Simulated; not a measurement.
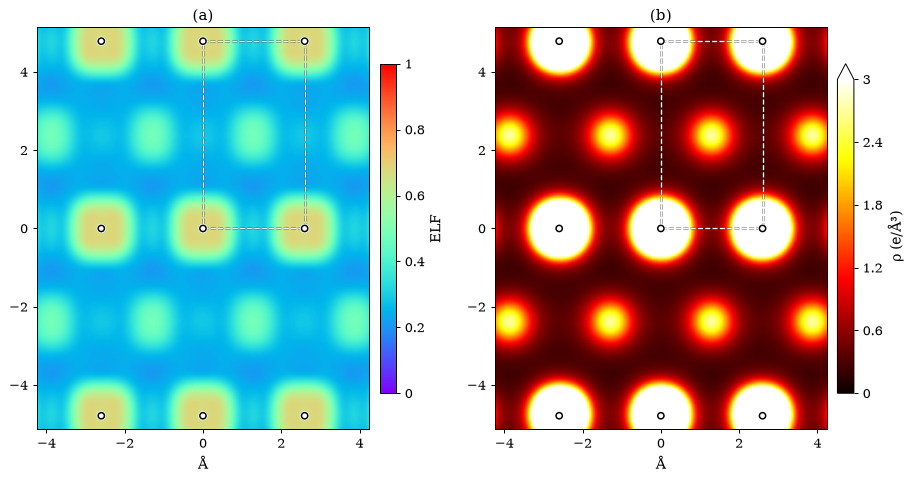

Figure. Pt. (a) ELF; (b) valence pseudo-density on the (010) plane of the conventional cell. Circles mark the nuclei in the plane (Pt).

Space group P6₃/mmc; a structure from a database of computed crystals, not necessarily the ambient phase; computed pressure about 32 GPa in this cell.

Theory: DFT PBEsol, scalar-relativistic, plane waves, PAW.

The density is the valence pseudo-density of a PAW calculation; it isn't the true density close to the nuclei.

The calculation's input:

```
crystal:
  lattice:
    - [2.598, 0.0, 0.0]
    - [-1.299, 2.249933999, 0.0]
    - [0.0, 0.0, 4.7854]
  atoms:
    - { symbol: Pt, position: [0.6666666667, 0.3333333333, 0.75] }
    - { symbol: Pt, position: [0.3333333333, 0.6666666667, 0.25] }
basis:
  ecutwfc: 420
kpoints:
  mp_grid: { grid: [18, 18, 10] }
hamiltonian:
  xc: pbesol
scf:
  occupations: { method: gaussian, width: 0.15 }
output:
  forces: true
  stress: true
  eigenvalues: true
  write_density: true
  write_potential: true
  elf: true
  volumetric_format: npy
```

Run with:

```sh
dft run input.yaml --threads 1 --pin off --max-ram 2048MiB --backend cpu --events-out ev --progress --plain --runs-dir out
```

Below, planes, directions and counts refer to the conventional cell (a = 2.60 Å, b = 2.60 Å, c = 4.79 Å, α = 90.00°, β = 90.00°, γ = 120.00°).

> What does the map show?

The plane passes through Pt nuclei.
Atoms just off the plane (Pt, 0.7 Å away) can leave unmarked features too.
Pt–Pt (2.60 Å): the density is about 0.53 e/Å³ at the midpoint; the ELF is about 0.30 at the midpoint; no shared electron pair shows on this line.
Between the atoms the lowest density in this plane is 0.25 e/Å³.
The features right at Pt lie inside the PAW spheres, where the map follows smoothed inner orbitals and isn't to be read closely.

> Does the calculation give a band gap?

It is metallic or semimetallic at this level of theory: no gap opens.

Cost: the PBEsol single point behind this (2 atoms in its input) took 13 s on one thread of Arm Neoverse N1, with a peak memory of 0.37 GiB. The host was shared, so the time is rough. The program was a development build.
